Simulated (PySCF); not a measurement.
**C5H15ClSi2: NMR shifts at several levels of theory, part 1 of 2**

Aim: compute the NMR shifts of C5H15ClSi2 (`C[Si](C)(C)[Si](C)(C)Cl`) at several levels, and see how far they spread and what each costs.

The runs use PySCF 2.14.0, with density-fitted response routines of our own; the level of theory stands in each step. All values are computed, except where a source is named. Atoms are numbered from 0 throughout.

**The experiment to reproduce.**

U. Herzog, Habilitationsschrift, TU Bergakademie Freiberg, 2002/2003 reports, for a solution: ²⁹Si shift of Si4 against TMS 22.9 ppm; ²⁹Si shift of Si1 against TMS -18.2 ppm.

How close the calculation comes is told below.

## Step 1: The molecule as given

23 atoms, charge 0, multiplicity 1; geometry from: GFN2-xTB.

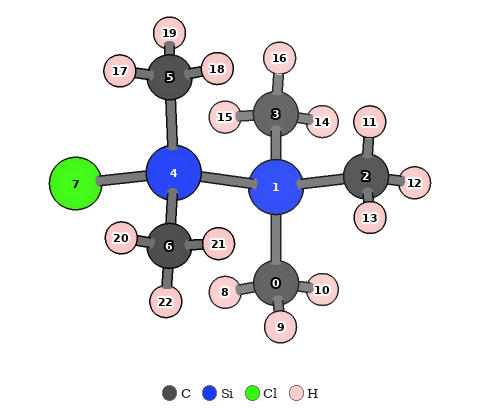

The starting geometry (carbon dark grey, silicon blue, chlorine green, hydrogen pink), atoms numbered.

## Step 2: Geometry optimisation at PBE0-D3(BJ)/def2-SVP

Job settings and geometry (Å):

```
{"job": {"xc": "PBE0", "basis": "def2-SVP", "d3": "d3bj", "grid": 1, "kind": "geom"}, "charge": 0, "multiplicity": 1}
C     -1.722521     1.389550    -1.218408
Si    -0.970601    -0.004908    -0.148686
C     -1.402368     0.346173     1.680608
C     -1.804396    -1.650807    -0.650644
Si     1.358459    -0.104784    -0.404935
C      2.169516    -1.496913     0.622889
C      2.244965     1.529974     0.037277
Cl     1.857305    -0.491891    -2.365097
H     -1.480913     1.247466    -2.267697
H     -1.341272     2.363232    -0.924521
H     -2.805225     1.423061    -1.132596
H     -1.022860    -0.432890     2.334505
H     -2.476281     0.401925     1.830978
H     -0.978302     1.288159     2.014303
H     -2.885998    -1.596488    -0.561516
H     -1.573596    -1.906720    -1.680487
H     -1.466661    -2.473389    -0.026950
H      3.238186    -1.563504     0.434944
H      2.031494    -1.327779     1.686505
H      1.736341    -2.464288     0.384886
H      3.320957     1.451256    -0.096370
H      2.061264     1.807794     1.070612
H      1.898246     2.346728    -0.589354
```

Standard output:

```text
step   0  E = -1237.77124755  max force = 0.022849
step   1  E = -1237.77670257  max force = 0.006961
step   2  E = -1237.77727036  max force = 0.003033
step   3  E = -1237.77742011  max force = 0.000849
step   4  E = -1237.77745746  max force = 0.000917
step   5  E = -1237.77748883  max force = 0.001103
step   6  E = -1237.77749973  max force = 0.000844
step   7  E = -1237.77750926  max force = 0.000471
step   8  E = -1237.77751533  max force = 0.000355
optimisation converged
```

Wall time 3.4 min (1 thread, shared host).

Step by step:

```tsv
step	energy from step 0 (eV)	largest force component (eV/Å)
0	0.0000	1.1749
1	-0.1484	0.3579
2	-0.1639	0.1560
3	-0.1680	0.0437
4	-0.1690	0.0472
5	-0.1698	0.0567
6	-0.1701	0.0434
7	-0.1704	0.0242
8	-0.1706	0.0183
```

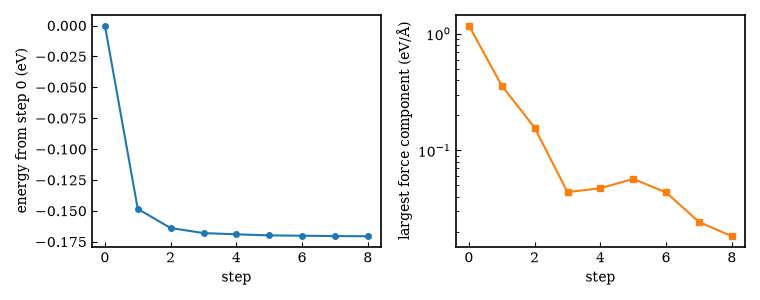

Energy and force, step by step.

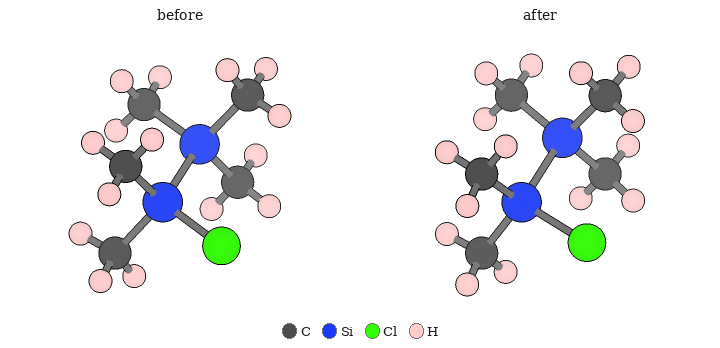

Before and after, at one scale.

Distances of close pairs at the start and the end, largest changes first:

```tsv
bond	before (Å)	after (Å)	change (Å)
Si4–Cl7	2.059	2.112	+0.053
Si4–C6	1.912	1.877	-0.035
Si4–C5	1.911	1.877	-0.034
Si1–C3	1.912	1.885	-0.027
C0–Si1	1.912	1.886	-0.026
Si1–C2	1.912	1.888	-0.024
C2–H12	1.086	1.103	+0.017
C5–H18	1.086	1.102	+0.017
```

The end geometry stands in the next job.

```tsv
at the end point	value
point group (found at 0.08 Å tolerance)	Cs
rotational constants (GHz, main isotopes)	1.343, 0.823, 0.754
dipole moment (D)	2.27
```

## Step 3: NMR shieldings: PBE0/pcSseg-1

Job settings and geometry (Å):

```
{"job": {"kind": "nmr", "xc": "PBE0", "basis": "pcSseg-1", "pop": false}, "charge": 0, "multiplicity": 1}
C     -1.364460     1.587699    -1.270469
Si    -0.980710     0.131895    -0.135289
C     -1.533215     0.514233     1.629061
C     -1.834830    -1.424609    -0.768655
Si     1.332980    -0.234199    -0.250334
C      1.924100    -1.750669     0.684635
C      2.371410     1.262357     0.200751
Cl     1.659007    -0.607667    -2.303791
H     -0.976252     1.390786    -2.281856
H     -0.900227     2.516282    -0.902802
H     -2.450917     1.757823    -1.344761
H     -1.291442    -0.312700     2.315197
H     -2.623941     0.671019     1.664415
H     -1.050660     1.427166     2.011901
H     -2.926083    -1.280604    -0.825917
H     -1.466716    -1.676632    -1.775257
H     -1.640847    -2.285692    -0.109918
H      2.995899    -1.929295     0.504820
H      1.774541    -1.609606     1.767676
H      1.368757    -2.648268     0.373950
H      3.439904     1.066154     0.019492
H      2.241309     1.510103     1.266851
H      2.077076     2.138785    -0.395926
```

With the program's defaults for keys left out, this is: GIAO PBE0/pcSseg-1 NMR shielding, non-relativistic, gas phase.

Standard output:

```text
coarse grid: 19608 points
cycle   1  E = -1238.0048052041  dE =  2.095e-01  |g| = 6.468e-01  |ddm| = 4.110e+00
cycle   2  E = -1237.9841232398  dE =  2.068e-02  |g| = 7.084e-01  |ddm| = 1.137e+00
cycle   3  E = -1238.1131046898  dE = -1.290e-01  |g| = 3.183e-02  |ddm| = 6.050e-01
cycle   4  E = -1238.1133486509  dE = -2.440e-04  |g| = 1.707e-02  |ddm| = 7.405e-02
cycle   5  E = -1238.1134271842  dE = -7.853e-05  |g| = 1.962e-03  |ddm| = 2.550e-02
cycle   6  E = -1238.1134277380  dE = -5.538e-07  |g| = 1.012e-03  |ddm| = 3.022e-03
final grid: 172224 points
cycle   7  E = -1238.1573614006  dE = -3.744e-05  |g| = 9.781e-03  |ddm| = 2.690e-02
cycle   8  E = -1238.1573542511  dE =  7.150e-06  |g| = 1.101e-02  |ddm| = 1.618e-02
cycle   9  E = -1238.1573850154  dE = -3.076e-05  |g| = 5.623e-04  |ddm| = 8.676e-03
cycle  10  E = -1238.1573850597  dE = -4.428e-08  |g| = 1.534e-04  |ddm| = 8.397e-04
cycle  11  E = -1238.1573850655  dE = -5.777e-09  |g| = 4.100e-05  |ddm| = 2.553e-04
cycle  12  E = -1238.1573850658  dE = -3.770e-10  |g| = 1.294e-05  |ddm| = 6.156e-05
converged SCF energy = -1238.1573850658

GIAO shielding tensors (ppm)
atom      isotropic    diamagn.    paramagn.     s11        s22        s33       span
  0 C      188.033     255.843     -67.810    185.237    187.695    191.168      5.931
  1 Si     371.012     883.148    -512.135    346.029    383.070    383.937     37.908
  2 C      187.291     255.972     -68.681    183.162    188.617    190.095      6.933
  3 C      188.136     255.815     -67.678    185.661    187.634    191.113      5.452
  4 Si     316.999     881.443    -564.444    289.987    303.977    357.034     67.047
  5 C      181.910     256.282     -74.372    172.112    183.864    189.753     17.642
  6 C      181.880     256.303     -74.423    172.028    183.783    189.828     17.800
  7 Cl     963.733    1151.050    -187.317    908.267    980.432   1002.500     94.233
  8 H       30.798      32.190      -1.392     25.599     30.087     36.708     11.109
  9 H       31.294      32.526      -1.232     26.825     29.158     37.900     11.075
 10 H       31.167      30.401       0.766     26.560     28.232     38.710     12.149
 11 H       31.309      32.763      -1.454     26.710     29.305     37.912     11.202
 12 H       31.039      30.521       0.518     26.483     28.268     38.365     11.882
 13 H       31.317      32.735      -1.418     26.747     29.290     37.915     11.168
 14 H       31.171      30.402       0.770     26.560     28.242     38.712     12.152
 15 H       30.815      32.160      -1.346     25.650     30.031     36.764     11.114
 16 H       31.281      32.512      -1.231     26.792     29.135     37.916     11.124
 17 H       30.641      29.195       1.445     26.269     28.132     37.520     11.251
 18 H       31.236      32.327      -1.092     26.902     28.755     38.050     11.148
 19 H       30.769      32.155      -1.386     26.345     29.358     36.604     10.259
 20 H       30.644      29.200       1.444     26.280     28.134     37.517     11.237
 21 H       31.237      32.322      -1.085     26.900     28.743     38.069     11.169
 22 H       30.770      32.169      -1.400     26.344     29.399     36.566     10.222
```

Wall time 47 s (1 thread, shared host).

The references, computed at this level on geometries of the same kind, shield at (ppm): ¹H TMS 31.27, ¹³C TMS 184.4, ²⁹Si TMS 352.0, ³⁵Cl HCl 943. Their shielding less the atom's gives the shift. The references are single molecules in the gas phase. Atoms listed in one row are averaged.

```tsv
atoms	environment	σ (ppm)	δ (ppm)	δ scaled to CDCl3	measured
C5, C6	methyl carbon bonded to Si	181.9	2.5	1.9	–
C0, C2, C3	methyl carbon bonded to Si	187.8	-3.4	-3.8	–
H17, H18, H19, H20, H21, H22	hydrogen on a methyl carbon bonded to Si	30.88	0.38	0.58	–
H8, H9, H10, H11, H12 and 4 more	hydrogen on a methyl carbon bonded to Si	31.13	0.13	0.34	–
Si4	silicon bonded to 2 C, Cl, Si	317.0	35.0	–	22.9
Si1	silicon bonded to 3 C, Si	371.0	-19.0	–	-18.2
Cl7	chlorine bonded to Si	964	-20	–	–
```

The scaled column applies a straight-line fit of computed shieldings to shifts measured in CDCl3, with any fitted terms for Cl, Br or S neighbours (root-mean-square error 0.21 ppm for H, 2.0 ppm for C).

Measured values: solution; U. Herzog, Habilitationsschrift, TU Bergakademie Freiberg, 2002/2003, against TMS.

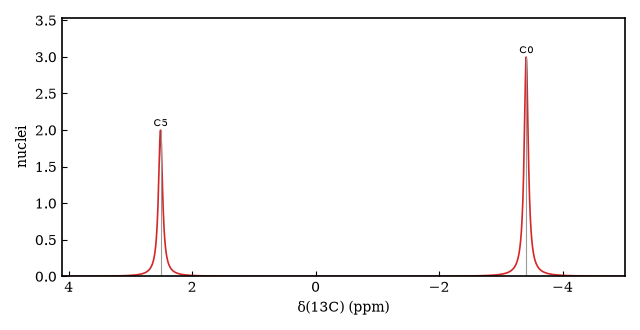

¹³C lines at the computed shifts, without couplings. Lines are broadened to a width of 0.08 ppm (Lorentzian).

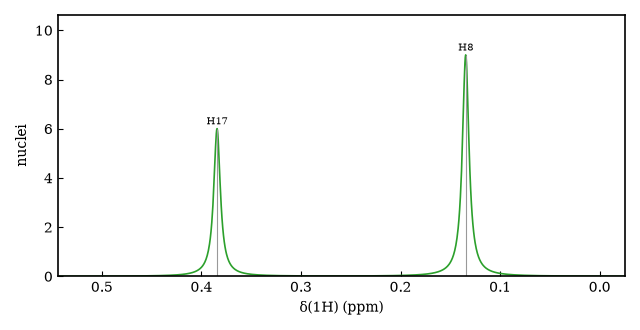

¹H lines at the computed shifts, without couplings. Lines are broadened to a width of 0.01 ppm (Lorentzian).

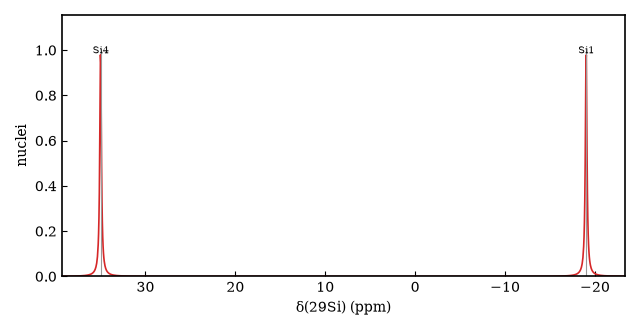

²⁹Si lines at the computed shifts, without couplings. Lines are broadened to a width of 0.22 ppm (Lorentzian).

## Step 4: Nuclear shieldings: B3LYP/pcSseg-1

Same as in step 3 but for these lines:

```diff
@@ -1,2 +1,2 @@
-{"job": {"kind": "nmr", "xc": "PBE0", "basis": "pcSseg-1", "pop": false}, "charge": 0, "multiplicity": 1}
+{"job": {"kind": "nmr", "xc": "B3LYP", "basis": "pcSseg-1", "pop": false}, "charge": 0, "multiplicity": 1}
 C     -1.364460     1.587699    -1.270469
```

With the program's defaults for keys left out, this is: GIAO B3LYP/pcSseg-1 NMR shielding, non-relativistic, gas phase.

Standard output:

```text
coarse grid: 19608 points
cycle   1  E = -1238.6767988044  dE =  2.026e-01  |g| = 7.491e-01  |ddm| = 4.130e+00
cycle   2  E = -1238.6132404609  dE =  6.356e-02  |g| = 8.917e-01  |ddm| = 1.380e+00
cycle   3  E = -1238.8208714955  dE = -2.076e-01  |g| = 3.740e-02  |ddm| = 7.736e-01
cycle   4  E = -1238.8212017204  dE = -3.302e-04  |g| = 2.121e-02  |ddm| = 8.963e-02
cycle   5  E = -1238.8213190965  dE = -1.174e-04  |g| = 2.539e-03  |ddm| = 3.089e-02
cycle   6  E = -1238.8213201082  dE = -1.012e-06  |g| = 1.258e-03  |ddm| = 4.066e-03
final grid: 172224 points
cycle   7  E = -1238.8698125707  dE = -3.017e-05  |g| = 7.554e-03  |ddm| = 2.542e-02
cycle   8  E = -1238.8698036320  dE =  8.939e-06  |g| = 9.545e-03  |ddm| = 1.445e-02
cycle   9  E = -1238.8698271084  dE = -2.348e-05  |g| = 3.513e-04  |ddm| = 8.437e-03
cycle  10  E = -1238.8698271280  dE = -1.960e-08  |g| = 1.284e-04  |ddm| = 6.254e-04
cycle  11  E = -1238.8698271319  dE = -3.939e-09  |g| = 4.188e-05  |ddm| = 2.042e-04
cycle  12  E = -1238.8698271323  dE = -3.938e-10  |g| = 8.066e-06  |ddm| = 4.794e-05
converged SCF energy = -1238.8698271323

GIAO shielding tensors (ppm)
atom      isotropic    diamagn.    paramagn.     s11        s22        s33       span
  0 C      182.716     254.585     -71.869    179.761    182.186    186.201      6.441
  1 Si     354.712     883.327    -528.615    330.653    366.268    367.214     36.561
  2 C      181.983     254.696     -72.713    177.593    183.041    185.314      7.721
  3 C      182.820     254.554     -71.734    180.201    182.092    186.167      5.966
  4 Si     300.684     881.717    -581.034    275.364    286.811    339.876     64.511
  5 C      176.534     254.978     -78.444    166.612    178.082    184.908     18.296
  6 C      176.496     255.001     -78.504    166.522    178.002    184.965     18.443
  7 Cl     952.842    1151.442    -198.600    893.364    964.103   1001.059    107.695
  8 H       30.904      32.376      -1.472     25.927     30.321     36.466     10.539
  9 H       31.409      32.720      -1.312     27.157     29.412     37.657     10.500
 10 H       31.304      30.403       0.901     26.948     28.499     38.466     11.518
 11 H       31.420      32.956      -1.536     27.054     29.533     37.672     10.618
 12 H       31.164      30.522       0.641     26.853     28.516     38.121     11.268
 13 H       31.428      32.924      -1.496     27.093     29.517     37.676     10.583
 14 H       31.308      30.403       0.905     26.947     28.508     38.468     11.521
 15 H       30.922      32.345      -1.422     25.980     30.266     36.521     10.541
 16 H       31.396      32.705      -1.310     27.126     29.389     37.673     10.547
 17 H       30.783      29.206       1.577     26.654     28.400     37.295     10.641
 18 H       31.348      32.536      -1.188     27.225     28.990     37.829     10.604
 19 H       30.900      32.358      -1.459     26.707     29.593     36.399      9.692
 20 H       30.787      29.212       1.575     26.665     28.404     37.291     10.627
 21 H       31.350      32.532      -1.182     27.223     28.980     37.847     10.624
 22 H       30.899      32.374      -1.475     26.705     29.632     36.361      9.656
```

Wall time 48 s (1 thread, shared host).

This run: δ C5 2.7, C0 -3.3, Si4 37.2, Si1 -16.8, H17 0.37, H8 0.13 ppm (means over like atoms).

## Step 5: Shielding tensors: PBE0/STO-3G

Same as in step 4 but for these lines:

```diff
@@ -1,2 +1,2 @@
-{"job": {"kind": "nmr", "xc": "B3LYP", "basis": "pcSseg-1", "pop": false}, "charge": 0, "multiplicity": 1}
+{"job": {"kind": "nmr", "xc": "PBE0", "basis": "STO-3G", "pop": true}, "charge": 0, "multiplicity": 1}
 C     -1.364460     1.587699    -1.270469
```

Level: GIAO PBE0/STO-3G NMR shielding, non-relativistic, gas phase.

Standard output:

```text
coarse grid: 19608 points
cycle   1  E = -1224.2429949103  dE = -4.372e-01  |g| = 4.599e-01  |ddm| = 5.403e+00
cycle   2  E = -1224.2716967676  dE = -2.870e-02  |g| = 3.882e-01  |ddm| = 1.341e+00
cycle   3  E = -1224.3217707124  dE = -5.007e-02  |g| = 1.743e-02  |ddm| = 5.841e-01
cycle   4  E = -1224.3219093633  dE = -1.387e-04  |g| = 2.653e-03  |ddm| = 4.392e-02
cycle   5  E = -1224.3219126092  dE = -3.246e-06  |g| = 1.093e-03  |ddm| = 7.831e-03
final grid: 172224 points
cycle   6  E = -1224.2574196821  dE = -8.411e-06  |g| = 6.024e-03  |ddm| = 1.857e-02
cycle   7  E = -1224.2574220133  dE = -2.331e-06  |g| = 5.413e-03  |ddm| = 1.544e-02
cycle   8  E = -1224.2574311944  dE = -9.181e-06  |g| = 9.446e-05  |ddm| = 7.346e-03
cycle   9  E = -1224.2574311974  dE = -3.000e-09  |g| = 2.913e-05  |ddm| = 1.970e-04
cycle  10  E = -1224.2574311977  dE = -2.847e-10  |g| = 6.159e-06  |ddm| = 4.908e-05
converged SCF energy = -1224.2574311977

GIAO shielding tensors (ppm)
atom      isotropic    diamagn.    paramagn.     s11        s22        s33       span
  0 C      234.486     247.929     -13.443    230.408    235.377    237.672      7.264
  1 Si     529.489     874.605    -345.116    509.388    538.074    541.005     31.617
  2 C      234.136     248.204     -14.068    231.059    235.483    235.867      4.809
  3 C      234.548     247.905     -13.357    230.450    235.393    237.800      7.350
  4 Si     482.591     873.598    -391.006    447.656    460.385    539.733     92.077
  5 C      232.831     247.752     -14.921    230.179    232.228    236.087      5.909
  6 C      232.845     247.749     -14.904    230.159    232.185    236.192      6.033
  7 Cl    1183.462    1132.963      50.500   1088.910   1218.578   1242.899    153.989
  8 H       32.211      32.166       0.045     25.753     31.185     39.695     13.942
  9 H       32.517      32.703      -0.186     27.006     29.994     40.552     13.545
 10 H       32.455      30.600       1.856     26.381     28.938     42.048     15.667
 11 H       32.622      33.067      -0.445     26.848     30.266     40.752     13.903
 12 H       32.428      30.871       1.557     26.418     29.095     41.771     15.353
 13 H       32.617      33.027      -0.410     26.852     30.247     40.752     13.900
 14 H       32.457      30.609       1.849     26.381     28.953     42.039     15.659
 15 H       32.221      32.142       0.079     25.798     31.117     39.747     13.949
 16 H       32.516      32.692      -0.176     26.995     29.980     40.572     13.577
 17 H       32.062      29.819       2.243     26.061     29.011     41.115     15.054
 18 H       32.491      32.476       0.015     26.845     29.622     41.006     14.162
 19 H       32.146      32.213      -0.067     26.330     30.241     39.867     13.537
 20 H       32.061      29.821       2.240     26.057     29.010     41.115     15.058
 21 H       32.490      32.463       0.027     26.856     29.602     41.012     14.156
 22 H       32.141      32.222      -0.081     26.311     30.276     39.836     13.525
```

Run time: 9.8 s. Hardware: 1 thread, shared host.

In short: δ C5 1.9, C0 0.3, Si4 35.0, Si1 -11.9, H17 0.37, H8 0.16 ppm (means over like atoms).

## Step 6: Nuclear shieldings: PBE0/6-31G

Same as in step 5 but for these lines:

```diff
@@ -1,2 +1,2 @@
-{"job": {"kind": "nmr", "xc": "PBE0", "basis": "STO-3G", "pop": true}, "charge": 0, "multiplicity": 1}
+{"job": {"kind": "nmr", "xc": "PBE0", "basis": "6-31G", "pop": true}, "charge": 0, "multiplicity": 1}
 C     -1.364460     1.587699    -1.270469
```

Method: GIAO PBE0/6-31G NMR shielding, non-relativistic, gas phase.

Standard output:

```text
coarse grid: 19608 points
cycle   1  E = -1238.0238920682  dE =  3.348e-01  |g| = 6.433e-01  |ddm| = 4.056e+00
cycle   2  E = -1238.0069723536  dE =  1.692e-02  |g| = 6.830e-01  |ddm| = 1.404e+00
cycle   3  E = -1238.1386092154  dE = -1.316e-01  |g| = 2.191e-02  |ddm| = 7.159e-01
cycle   4  E = -1238.1387393646  dE = -1.301e-04  |g| = 1.124e-02  |ddm| = 6.159e-02
cycle   5  E = -1238.1387798064  dE = -4.044e-05  |g| = 1.638e-03  |ddm| = 1.977e-02
cycle   6  E = -1238.1387806803  dE = -8.739e-07  |g| = 4.733e-04  |ddm| = 3.774e-03
final grid: 172224 points
cycle   7  E = -1238.0493774099  dE = -1.158e-05  |g| = 8.945e-03  |ddm| = 2.331e-02
cycle   8  E = -1238.0493717539  dE =  5.656e-06  |g| = 1.014e-02  |ddm| = 1.698e-02
cycle   9  E = -1238.0493991228  dE = -2.737e-05  |g| = 2.974e-04  |ddm| = 8.879e-03
cycle  10  E = -1238.0493991507  dE = -2.793e-08  |g| = 7.598e-05  |ddm| = 6.553e-04
cycle  11  E = -1238.0493991523  dE = -1.601e-09  |g| = 2.863e-05  |ddm| = 1.487e-04
cycle  12  E = -1238.0493991526  dE = -2.728e-10  |g| = 3.888e-06  |ddm| = 5.014e-05
converged SCF energy = -1238.0493991526

GIAO shielding tensors (ppm)
atom      isotropic    diamagn.    paramagn.     s11        s22        s33       span
  0 C      202.819     254.436     -51.617    200.619    202.174    205.663      5.044
  1 Si     455.485     880.193    -424.708    441.489    460.977    463.989     22.501
  2 C      202.363     254.181     -51.818    199.151    203.015    204.922      5.770
  3 C      202.913     254.415     -51.502    200.890    202.205    205.644      4.754
  4 Si     383.228     879.544    -496.316    349.026    352.458    448.198     99.172
  5 C      197.079     255.100     -58.021    186.688    199.246    205.304     18.616
  6 C      197.048     255.118     -58.069    186.584    199.204    205.358     18.774
  7 Cl    1023.812    1150.186    -126.374    984.452   1022.390   1064.593     80.140
  8 H       32.107      31.317       0.790     26.334     31.474     38.514     12.180
  9 H       32.640      31.769       0.872     27.529     30.621     39.771     12.242
 10 H       32.540      30.966       1.574     27.331     29.484     40.804     13.473
 11 H       32.678      31.861       0.817     27.496     30.749     39.790     12.294
 12 H       32.409      30.991       1.418     27.351     29.443     40.434     13.083
 13 H       32.684      31.860       0.824     27.526     30.730     39.797     12.272
 14 H       32.546      30.967       1.579     27.337     29.498     40.805     13.467
 15 H       32.124      31.306       0.817     26.383     31.410     38.578     12.195
 16 H       32.630      31.748       0.882     27.500     30.606     39.784     12.285
 17 H       32.077      30.580       1.497     27.113     29.378     39.739     12.626
 18 H       32.622      31.689       0.933     27.625     30.239     40.003     12.378
 19 H       32.142      31.558       0.584     26.969     30.884     38.574     11.605
 20 H       32.079      30.591       1.487     27.119     29.379     39.738     12.619
 21 H       32.622      31.689       0.934     27.626     30.222     40.019     12.394
 22 H       32.140      31.574       0.567     26.961     30.922     38.539     11.578
```

Run time: 20 s. Hardware: 1 thread, shared host.

In short: δ C5 2.5, C0 -3.2, Si4 61.5, Si1 -10.7, H17 0.33, H8 0.13 ppm (means over like atoms).

(Continued in part 2 of 2.)
